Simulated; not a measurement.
# MoRu3W: a trial structure relaxed, part 3 of 3

Aim: relax a trial structure of MoRu3W and see where it ends.

DFT PBE, scalar-relativistic, plane waves, PAW. The steps go on from the part before.

### 5 Relaxation on the finer mesh

The end of the coarse run is made exact in the group found at a tolerance of 0.06 Å and reduced to its primitive cell.

Contents of input.yaml:

```yaml
crystal:
  lattice:
    - [4.5336659629, 0.0, 0.0]
    - [0.0, 4.5336659629, 0.0]
    - [0.0, 0.0, 4.5336659629]
  atoms:
    - { symbol: Mo, position: [0.0, 0.0, 0.0] }
    - { symbol: Ru, position: [0.0, 0.5, 0.0], spin: -0.17 }
    - { symbol: Ru, position: [0.0, 0.0, 0.5], spin: -0.17 }
    - { symbol: Ru, position: [0.5, 0.0, 0.0], spin: -0.17 }
    - { symbol: W, position: [0.5, 0.5, 0.5], spin: 2.0 }
basis:
  ecutwfc: 420
kpoints:
  mp_grid: { grid: [8, 8, 8] }
hamiltonian:
  xc: pbe
scf:
  occupations: { method: gaussian, width: 0.1 }
output:
  forces: true
  stress: true
  eigenvalues: true
  populations: true
magnetization:
  spin_polarized: true
relax:
  adjacent_minimum: "off"
  f_tol: 0.01
  max_steps: 80
  cell: { stress_tol: 0.05 }
```

The run is started by

```console
$ dft run input.yaml --threads 1 --pin off --max-ram 2560MiB --backend cpu --events-out ev --progress --plain --runs-dir out
```

Log:

```text
Warning: RAYON_NUM_THREADS=1 ignored (pool sized by the plan → 1); use --threads N
Engine: dft, x86_64-unknown-linux-gnu
Pseudopotentials: kind: paw
Pseudopotential: Mo, paw, valence charge 14, recommended cutoff 420 eV (normal), Mo.paw
Pseudopotential: Ru, paw, valence charge 16, recommended cutoff 420 eV (normal), Ru.paw
Pseudopotential: W, paw, valence charge 14, recommended cutoff 420 eV (normal), W.paw
Functional definition: PBE
  parameter kappa = 0.804
  parameter beta = 0.06672455060314922
  exchange = pbe_x(kappa = kappa, mu = beta*pi^2/3)
  correlation = pbe_c(beta = beta)
Crystal: 5 atoms, lattice volume = 93.186 Å³
Basis set: ecut = 420 eV, 1839 PW (Γ), exchange–correlation on 64×64×64 points (8 copies of the dense FFT grid, shifted against one another)
Bands: 48, of which v1, the nominal top of the filled ones, is band 38 counted from 1 (37 counted from 0)
Symmetry: 48 space group operations
Space group: Pm-3m (ITA 221), of the structure as read, at distance tolerance 4.5e-5 Å
Magnetic group: BNS 221.92 (UNI 1594), of the structure as read, at distance tolerance 4.5e-5 Å
k-points: 35 of 512
Non-local potential: Mo, projectors of the file, l = 0: 3, l = 1: 2, l = 2: 2, l = 3: 1
Non-local potential: Ru, projectors of the file, l = 0: 3, l = 1: 2, l = 2: 2, l = 3: 1
Non-local potential: W, projectors of the file, l = 0: 3, l = 1: 2, l = 2: 2, l = 3: 1
PAW form: soft (Blöchl's): semilocal exchange-correlation on the pseudo side does not see the compensation charge
PAW one-centre angular grid: Mo, 590 points (default); XC on 64 Gauss nodes
PAW one-centre angular grid: Ru, 590 points (default); XC on 64 Gauss nodes
PAW one-centre angular grid: W, 590 points (default); XC on 64 Gauss nodes
Initial density: superposition of atomic densities (chi_scale 0.1, normalization cell)
Starting moments: Σ|m| = 2.51 μB on 4 of 5 sites
Initial wavefunctions: pseudopotential atomic-orbital guess
Functional: x = pbe(κ = 0.804, μ = 0.2195149727645171), c = pbe(β = 0.06672455060314922)
SCF iter   1: F=—  HF=-32969.523581 eV  |F-HF|=—  |Δ(HF+E_count)|=         —  Δρ=3.61e-2 (↑3.61e-2 ↓3.55e-2)  dr2=4.98e0  dr2_m=2.94e-2  M=1.511 μB ∫|m|=2.329 μB  β_m=0.30  ethr=3.10e-3  ⟨swp⟩=5.2  Hψ=12700  notcnv=0
Mixer restart at iter 1: flushing history
preconditioner: auto → Kerker (q_TF=auto, 2.637 Å⁻¹)  [metal: Δε(μ)=0.005 eV  Ē_g=4.721 eV  σ=0.100 eV  W_gap=0.03  n_scr=26 (ndim 8)  ℏωp=23.1 eV  f_vac=0.000  D(μ)=7.40/eV (n_scr^D=80)]
spin=Collinear: Kerker preconditioning applied to the charge; magnetization (m = ρ↑ − ρ↓) channel mixes plain (no charge-response kernel on spin).
SCF iter   2: F=—  HF=-32967.874728 eV  |F-HF|=—  |Δ(HF+E_count)|=    1.65e0  Δρ=2.29e-2 (↑2.29e-2 ↓2.29e-2)  dr2=2.01e0  dr2_m=1.62e-2  M=1.557 μB ∫|m|=2.350 μB  β_m=0.52  ethr=3.10e-3  ⟨swp⟩=2.7  Hψ=5321  notcnv=0  defer=166
SCF iter   3: F=—  HF=-32967.263238 eV  |F-HF|=—  |Δ(HF+E_count)|=   6.11e-1  Δρ=8.03e-3 (↑7.84e-3 ↓8.03e-3)  dr2=3.67e-1  dr2_m=1.67e-3  M=1.631 μB ∫|m|=2.375 μB  β_m=0.76  ethr=2.65e-3  ⟨swp⟩=2.0  Hψ=5115  notcnv=0  defer=166
SCF iter   4: F=—  HF=-32967.247056 eV  |F-HF|=—  |Δ(HF+E_count)|=   1.62e-2  Δρ=3.33e-3 (↑3.33e-3 ↓2.44e-3)  dr2=3.19e-2  dr2_m=1.87e-3  M=1.739 μB ∫|m|=2.422 μB  β_m=0.73  ethr=4.82e-4  ⟨swp⟩=2.1  Hψ=5385  notcnv=0  defer=172
SCF iter   5: F=—  HF=-32967.287805 eV  |F-HF|=—  |Δ(HF+E_count)|=         —  Δρ=4.64e-3 (↑4.64e-3 ↓2.17e-3)  dr2=2.44e-2  dr2_m=8.06e-3  M=1.898 μB ∫|m|=2.595 μB  β_m=0.73  ethr=4.20e-5  ⟨swp⟩=2.2  Hψ=4793  notcnv=0  defer=172
Mixer restart at iter 5: flushing history
SCF iter   6: F=—  HF=-32967.302524 eV  |F-HF|=—  |Δ(HF+E_count)|=   1.47e-2  Δρ=2.53e-3 (↑2.53e-3 ↓9.21e-4)  dr2=9.53e-3  dr2_m=2.07e-3  M=1.930 μB ∫|m|=2.659 μB  β_m=0.86  ethr=3.21e-5  ⟨swp⟩=2.0  Hψ=4746  notcnv=0  defer=172
SCF iter   7: F=—  HF=-32967.300063 eV  |F-HF|=—  |Δ(HF+E_count)|=   2.46e-3  Δρ=7.48e-4 (↑7.48e-4 ↓6.03e-4)  dr2=2.40e-3  dr2_m=1.07e-4  M=1.944 μB ∫|m|=2.723 μB  β_m=0.93  ethr=1.25e-5  ⟨swp⟩=2.0  Hψ=5227  notcnv=0  defer=172
SCF iter   8: F=—  HF=-32967.302393 eV  |F-HF|=—  |Δ(HF+E_count)|=   2.33e-3  Δρ=2.96e-4 (↑2.36e-4 ↓2.96e-4)  dr2=5.38e-4  dr2_m=1.36e-5  M=1.940 μB ∫|m|=2.719 μB  β_m=0.97  ethr=3.16e-6  ⟨swp⟩=2.1  Hψ=5127  notcnv=0  defer=172
SCF iter   9: F=—  HF=-32967.302523 eV  |F-HF|=—  |Δ(HF+E_count)|=   1.30e-4  Δρ=1.12e-4 (↑1.03e-4 ↓1.12e-4)  dr2=4.74e-5  dr2_m=5.78e-6  M=1.941 μB ∫|m|=2.726 μB  β_m=0.93  ethr=7.07e-7  ⟨swp⟩=2.0  Hψ=4554  notcnv=0  defer=171
SCF iter  10: F=—  HF=-32967.302028 eV  |F-HF|=—  |Δ(HF+E_count)|=   4.95e-4  Δρ=4.83e-5 (↑4.83e-5 ↓4.08e-5)  dr2=4.16e-6  dr2_m=1.20e-6  M=1.941 μB ∫|m|=2.731 μB  β_m=0.97  ethr=6.24e-8  ⟨swp⟩=2.0  Hψ=4568  notcnv=0  defer=171
SCF iter  11: F=—  HF=-32967.302029 eV  |F-HF|=—  |Δ(HF+E_count)|=   6.58e-7  Δρ=2.95e-5 (↑2.95e-5 ↓1.16e-5)  dr2=2.74e-6  dr2_m=1.46e-7  M=1.941 μB ∫|m|=2.733 μB  β_m=0.98  ethr=5.47e-9  ⟨swp⟩=2.0  Hψ=4776  notcnv=0  defer=171
SCF iter  12: F=—  HF=-32967.302028 eV  |F-HF|=—  |Δ(HF+E_count)|=   1.43e-7  Δρ=9.44e-6 (↑8.19e-6 ↓9.44e-6)  dr2=3.38e-7  dr2_m=3.38e-8  M=1.940 μB ∫|m|=2.734 μB  β_m=0.99  ethr=3.61e-9  ⟨swp⟩=2.0  Hψ=4565  notcnv=0  defer=171
SCF iter  13: F=—  HF=-32967.302028 eV  |F-HF|=—  |Δ(HF+E_count)|=   3.35e-8  Δρ=4.20e-6 (↑2.85e-6 ↓4.20e-6)  dr2=6.64e-8  dr2_m=4.43e-9  M=1.940 μB ∫|m|=2.734 μB  β_m=1.00  ethr=4.45e-10  ⟨swp⟩=1.9  Hψ=3918  notcnv=0  defer=171
SCF iter  14: F=—  HF=-32967.302028 eV  |F-HF|=—  |Δ(HF+E_count)|=  2.84e-10  Δρ=4.46e-7 (↑4.39e-7 ↓4.46e-7)  dr2=2.28e-10  dr2_m=1.43e-10  M=1.940 μB ∫|m|=2.734 μB  β_m=1.00  ethr=8.73e-11  ⟨swp⟩=2.0  Hψ=4300  notcnv=0  defer=171
SCF iter  15: F=-32967.302028 eV  HF=-32967.302028 eV  |F-HF|=1.46e-11  |Δ(HF+E_count)|=  5.82e-11  Δρ=8.88e-8 (↑8.88e-8 ↓5.08e-8)  dr2=1.59e-11  dr2_m=2.55e-12  M=1.940 μB ∫|m|=2.734 μB  ethr=1.00e-12  ⟨swp⟩=6.5  Hψ=11339  notcnv=0
SCF 1 converged in 15 iterations: F = -32967.302028 eV  dr2 = 1.59e-11
relax step   1: F+E_penalty+E_count = -32967.30202848 eV  Δ(F+E_penalty+E_count) = +0.000e0 eV  max|allowed force component| = 3.902e-29 eV/Å  Δτ_max = 0.0000 Å  P = +1.030 GPa  Ω = 93.186 Å³  (15 SCF iters, dr2 threshold 1.00e-7 eV, accepted)
[... 17 lines left out ...]
relax step   2: F+E_penalty+E_count = -32967.30331167 eV  Δ(F+E_penalty+E_count) = -1.283e-3 eV  max|allowed force component| = 1.423e-29 eV/Å  Δτ_max = 0.0000 Å  P = -0.427 GPa  Ω = 94.015 Å³  energy of the carried Pulay correction = -2.442e-4 eV  (9 SCF iters, dr2 threshold 5.00e-7 eV, accepted)
[... 14 lines left out ...]
relax step   3: F+E_penalty+E_count = -32967.30371463 eV  Δ(F+E_penalty+E_count) = -4.030e-4 eV  max|allowed force component| = 1.395e-28 eV/Å  Δτ_max = 0.0000 Å  P = -0.005 GPa  Ω = 93.770 Å³  energy of the carried Pulay correction = -1.724e-4 eV  (9 SCF iters, dr2 threshold 4.56e-7 eV, accepted)
[... 14 lines left out ...]
relax step   4: F+E_penalty+E_count = -32967.30387332 eV  Δ(F+E_penalty+E_count) = -1.587e-4 eV  max|allowed force component| = 9.719e-29 eV/Å  Δτ_max = 0.0000 Å  P = -0.007 GPa  Ω = 93.770 Å³  stress off target by 6.74e-3 GPa  SCF on the basis re-selected at this cell (its energy is not comparable with the rows above)  (9 SCF iters)
basis re-selected at this cell: Δ(F+E_penalty+E_count) = -1.587e-4 eV, ΔP = -0.001 GPa vs the last step (what re-selecting the basis moved, of the pressure what is left beyond the Pulay correction that the steps carried, after the strain that the cell walked since its last selection, with what the two solves' SCF thresholds leave and, on support functions, any second-order correction that the steps lacked; it is no measure of the basis error at this ecutwfc). This SCF's stress stands 6.74e-3 GPa from its target on what of the cell is left free (relax.cell.stress_tol is 5.00e-2 GPa) and its largest allowed force component is 9.72e-29 eV/Å (relax.f_tol is 1.00e-2 eV/Å): within both
SCF converged after 9 iterations
Magnetization: 1.9365 μB (38.9683 up, 37.0317 down)
Absolute magnetization: 2.7698 μB (∫|ρ↑−ρ↓|, with the PAW one-centre terms)
Spin contamination: 0.2911 ħ² per cell (⟨S²⟩ above its minimum at these occupations)
Per-site moments (μB) at R_I (Å): [(0.0747397173141276, 0.937021016497829), (-0.09790331034038625, 0.937021016497829), (-0.09790331034038655, 0.937021016497829), (-0.09790331034038621, 0.937021016497829), (1.8731608091530174, 1.3251478297598533)]
Free energy (F): -32967.303873 eV
Harris-Foulkes:  -32967.303873 eV  (|F-HF|=1.46e-11)
Internal energy: -32967.275063 eV  (E = F + TS)
E sigma→0 (E₀):  -32967.289468 eV
Entropy (-TS):   -0.028810 eV (-5.762 meV/atom)
Fermi energy:    16.745968 eV
--- Per-component energies (eV) ---
  E_band       = -751.507147
  E_kinetic    = 2437.254268
  E_local      = -7440.418198  (includes V_loc(G=0)·N_el)
  E_nonlocal   = 1189.502973
  E_hartree    = 2590.930615
  E_xc         = -1014.234690
  E_vxc        = -1174.898538  (∫ρ·V_xc dr)
  E_paw        = -22153.183445  (= ΣΔE_a)
  E_vpaw       = -944.808317  (= ΣTr[D̂ρ^β])
  E_aug_tail   = -0.000556  (compensation charges beyond the density's cutoff)
  E_ewald      = -8577.126030
  E_smearing   = -0.028810  (= −TS)
  E_closure    = 0.000000  (closes the sum)
  Σ components = -32967.303873   (vs F -32967.303873, Δ=0.00e0)
--- Forces (eV/Å), atoms counted from 1 ---
  atom   1  Mo     0.00000000    -0.00000000    -0.00000000
  atom   2  Ru     0.00000000     0.00000000    -0.00000000
  atom   3  Ru     0.00000000    -0.00000000    -0.00000000
  atom   4  Ru    -0.00000000     0.00000000     0.00000000
  atom   5  W      0.00000000     0.00000000     0.00000000
  max |Σ_I F_I| component: 1.45e-28 eV/Å
--- Stress (GPa, compression-positive) ---
       -0.006743       0.000000      -0.000000
        0.000000      -0.006743      -0.000000
       -0.000000      -0.000000      -0.006743
  P = ⅓ Tr σ = -0.0067 GPa (-0.067 kbar)
--- Band table (eV; the first three rows and the last of 70) ---
  k-point 0 ↑: bands = ["-58.3399", "-55.7754", "-55.7442", "-55.7442", "-44.9048", "-26.5269", "-26.5269", "-26.5269", "-25.5930", "-25.5930", "-25.5930", "-25.5783", "-25.5783", "-25.5783", "-22.5915", "-22.5915", "-22.5915", "-18.8027", "-18.8027", "-18.8027", "9.8955", "10.7296", "10.7296", "10.7296", "10.8583", "10.8583", "12.6192", "12.9602", "12.9602", "14.5473", "14.5473", "14.5473", "16.6245", "16.6245", "16.6245", "17.0794", "17.1234", "17.1234", "18.0334", "18.0334", "18.0334", "18.0854", "18.0854", "18.0854", "20.3830", "20.3830", "20.3830", "20.5061"]
[... 3 lines left out ...]
--- Relaxed structure (3 steps of the walk, 3 accepted, 1 SCFs on fresh bases) ---
  F+E_penalty+E_count = -32967.30387332 eV   max|allowed force component| = 9.719e-29 eV/Å   (the final SCF, on the basis selected at the relaxed cell)
  cell:  # Å, volume = 93.7705 Å³
    - [4.543132201201596, -1.0602645579256813e-33, -5.7777898331617076e-34]
    - [-1.0602645579256813e-33, 4.543132201201596, 0.0]
    - [-5.7777898331617076e-34, 0.0, 4.543132201201596]
  atoms:
    - { symbol: Mo, position: [5.586645587332676e-37, -1.1062664521005103e-38, 1.382833067600751e-38] }
    - { symbol: Ru, position: [2.198704574930031e-37, 0.49999999999999994, 1.382833066634853e-38] }
    - { symbol: Ru, position: [3.0284044147585034e-37, -5.254765651683104e-38, 0.49999999999999994] }
    - { symbol: Ru, position: [0.49999999999999994, -2.489099518896553e-38, -4.148499198133125e-38] }
    - { symbol: W, position: [0.49999999999999994, 0.49999999999999994, 0.49999999999999994] }
--- Löwdin populations: 5 sites ---
  site symbol       q [e]    m [muB]
     0     Mo     13.8584     0.0570
     1     Ru     16.0881    -0.1469
     2     Ru     16.0881    -0.1469
     3     Ru     16.0881    -0.1469
     4      W     13.4966     2.2839
  spilling = 0.005008 (of n_electrons = 76.000000)
```

It took 2.2 min on 1 thread of Intel Xeon Platinum 8259CL at 2.50GHz (Skylake/Cascade Lake), shared host; peak memory 0.63 GiB.

Step by step:

| step | E - E(step 1) (eV/cell) | largest force component (eV/Å) | pressure (GPa) | volume (Å³) |
| --- | --- | --- | --- | --- |
| 1 | 0.0000 | 0.0000 | 1.03 | 93.19 |
| 2 | -0.0013 | 0.0000 | -0.43 | 94.02 |
| 3 | -0.0017 | 0.0000 | -0.01 | 93.77 |
| 4 | -0.0018 | 0.0000 | -0.01 | 93.77 |

Step 1 is the start. Step 4 repeats the geometry before it on a plane-wave basis chosen anew for that cell, so its energy need not be comparable with the rows above.

|  | before | after | change |
| --- | --- | --- | --- |
| a (Å) | 4.534 | 4.543 | +0.2 % |
| b (Å) | 4.534 | 4.543 | +0.2 % |
| c (Å) | 4.534 | 4.543 | +0.2 % |
| volume (Å³/atom) | 18.64 | 18.75 | +0.6 % |
| shortest distance (Å) | 2.267 | 2.272 | +0.2 % |
| space group (0.01 Å) | Pm-3m | Pm-3m | same |

The run keeps the 48 symmetry operations of the start, so it could not have lowered the symmetry.

Per atom:

| atom | moment in the atom's sphere (μB) | Löwdin electrons |
| --- | --- | --- |
| Mo1 | 0.07 | 13.86 |
| Ru2 | -0.10 | 16.09 |
| Ru3 | -0.10 | 16.09 |
| Ru4 | -0.10 | 16.09 |
| W5 | 1.87 | 13.50 |

The Löwdin counts miss 0.38 of the 76 electrons, which the atomic orbitals do not span, so they are no charges.

### 6 The same system, input altered

Contents of input.yaml:

```yaml
crystal:
  lattice:
    - [4.5431322012, 0.0, 0.0]
    - [0.0, 4.5431322012, 0.0]
    - [0.0, 0.0, 4.5431322012]
  atoms:
    - { symbol: Mo, position: [0.0, 0.0, 0.0] }
    - { symbol: Ru, position: [0.0, 0.5, 0.0], spin: -0.17 }
    - { symbol: Ru, position: [0.0, 0.0, 0.5], spin: -0.17 }
    - { symbol: Ru, position: [0.5, 0.0, 0.0], spin: -0.17 }
    - { symbol: W, position: [0.5, 0.5, 0.5], spin: 2.0 }
basis:
  ecutwfc: 420
kpoints:
  mp_grid: { grid: [8, 8, 8] }
hamiltonian:
  xc: pbe
scf:
  occupations: { method: gaussian, width: 0.1 }
  max_iter: 2
output:
  forces: true
  eigenvalues: true
  stress: true
magnetization:
  spin_polarized: true
```

The run is started by

```console
$ dft run input.yaml --threads 1 --pin off --max-ram 2560MiB --backend cpu --events-out ev --progress --plain --runs-dir out
```

Log:

```text
Warning: RAYON_NUM_THREADS=1 ignored (pool sized by the plan → 1); use --threads N
[... 10 set-up lines as earlier in the session ...]
Crystal: 5 atoms, lattice volume = 93.770 Å³
Basis set: ecut = 420 eV, 1839 PW (Γ), exchange–correlation on 64×64×64 points (8 copies of the dense FFT grid, shifted against one another)
Bands: 48, of which v1, the nominal top of the filled ones, is band 38 counted from 1 (37 counted from 0)
[... 2 set-up lines as earlier in the session ...]
Magnetic group: BNS 221.92 (UNI 1594), of the structure as read, at distance tolerance 4.5e-5 Å
k-points: 35 of 512
[... 8 set-up lines as earlier in the session ...]
Starting moments: Σ|m| = 2.51 μB on 4 of 5 sites
[... 2 set-up lines as earlier in the session ...]
SCF iter   1: F=—  HF=-32969.551158 eV  |F-HF|=—  |Δ(HF+E_count)|=         —  Δρ=3.64e-2 (↑3.63e-2 ↓3.64e-2)  dr2=5.10e0  dr2_m=5.49e-2  M=1.371 μB ∫|m|=1.920 μB  β_m=0.30  ethr=3.10e-3  ⟨swp⟩=4.5  Hψ=30538  notcnv=0
Mixer restart at iter 1: flushing history
preconditioner: auto → Kerker (q_TF=auto, 2.634 Å⁻¹)  [metal: Δε(μ)=0.011 eV  Ē_g=4.662 eV  σ=0.100 eV  W_gap=0.06  n_scr=26 (ndim 8)  ℏωp=23.0 eV  f_vac=0.000  D(μ)=8.14/eV (n_scr^D=92)]
spin=Collinear: Kerker preconditioning applied to the charge; magnetization (m = ρ↑ − ρ↓) channel mixes plain (no charge-response kernel on spin).
SCF iter   2: F=—  HF=-32967.891601 eV  |F-HF|=—  |Δ(HF+E_count)|=    1.66e0  Δρ=2.35e-2 (↑2.31e-2 ↓2.35e-2)  dr2=2.09e0  dr2_m=2.46e-2  M=1.494 μB ∫|m|=1.993 μB  β_m=0.52  ethr=3.10e-3  ⟨swp⟩=4.7  Hψ=21209  notcnv=0
Error: did not converge after 2 iterations: dr2 = 2.09e0 (threshold 1.00e-7), under the density mixer `msr1`, which `scf.mixing.algorithm: auto` chose by the deck's other keys (type `scf.mixing.algorithm: msr1` to keep it); raise `scf.max_iter`, which need not help a stalled SCF, or adjust the mixing (`scf.mixing`) or, under a smearing, its width (`scf.occupations.width`, in either direction: another width is another result); this SCF holds its density and magnetisation to the symmetry operations that it keeps, and cannot end on a state that breaks one of them: if the state sought breaks one, re-run with `crystal.symmetry.detect: false`, without `crystal.symmetry.time_reversal: true`, on a non-collinear deck whose state breaks time reversal, with `crystal.symmetry.time_reversal: false` beside it (there exact exchange or a DFT+U term alone can polarise the run; a magnetic state wants starting moments), where the deck allows it (that run may end on another state, and need not converge either); the iterations of this SCF solved its open shells (`scf.mixing.spin_hold`): under `scf.lower_state_search: off` none does, but the run then seeks no lower state either and can end higher; this run sums exchange and correlation on more points than the dense box has (`basis.xc_grid`), where a deck that converges on the dense box may not converge: try another level (where the key is left out runs that use forces, runs that use the stress, dielectric runs by a finite field, finite-displacement phonons, runs of phonons.displacement_patterns under a GGA or a meta-GGA, phonons by method: dfpt, dielectric runs by the response, runs on support functions, runs on PAW files under a meta-GGA or a hybrid on one, runs at kind: all_electron or under a hybrid on a GGA, runs under a text's formulas of a gradient, and runs on PAW files that evaluate rPW86 or Becke's exchange or LYP's correlation can take a finer level, which can go by the root key accuracy; a number is taken as typed), or, where it is served, `1`, the dense box, on which forces and the stress change with where the atoms sit on the grid; a lower level also moves a field's Born charges, by the response (dielectric, § Limitations, in the input reference) or by a finite field; under a meta-GGA, try another mixer (`scf.mixing.algorithm: anderson` or `broyden`); mind that the stability of the state on which such a run converges can go unchecked at the default of `scf.lower_state_search`; see `basis.xc_grid`, Limitations — the other mixer that `auto` picks from is left to try (`scf.mixing.algorithm: broyden`); it can need more iterations, either can converge an SCF that the other leaves open, and the two can end on different states; the input reference at `scf.mixing.algorithm` says more, and from which start to try it
```

It took 12 s on 1 thread of Intel Xeon Platinum 8259CL at 2.50GHz (Skylake/Cascade Lake), shared host; peak memory 0.55 GiB.

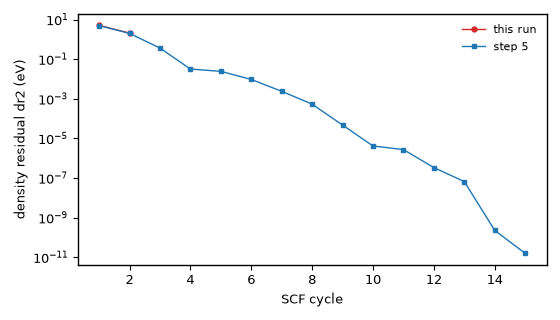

Convergence of the two runs.

### 7 Reading the log

No self-consistency after 2 cycles. The density residual dr2 fell from 5.1 to 2.09 eV (threshold 1.0e-7) and was still falling. Nothing that it prints is a result.

The suspect setting: scf.max_iter is 2. The cap on SCF cycles is too low for this system: the loop was cut off before the input and output densities agreed.

Fix: delete scf.max_iter (the default then holds).

### 8 Results

What follows sums up all 3 parts. Changes of volume or cell count from the first structure of part 1.

| quantity | value |
| --- | --- |
| symmetry at the end (tolerance 0.05 Å) | space group Pm-3m (No. 221) |
| conventional cell | a = 4.543 Å, b = 4.543 Å, c = 4.543 Å, α = 90.00°, β = 90.00°, γ = 90.00° |
| volume | 18.75 Å³/atom |
| energy over the elements | +1.93 eV/atom |
| gap on the mesh | none (metal) |
| total moment | 1.94 μB/cell |

The space group Pm-3m (No. 221) is kept, and the volume per atom grows by 31.7 % from the first guess. The formation energy is positive, so the separate elements lie lower. No finished test with a distortion of lower symmetry is shown, so the end may be a saddle point. The runs treat W without spin-orbit coupling. Other magnetic orders were not searched.
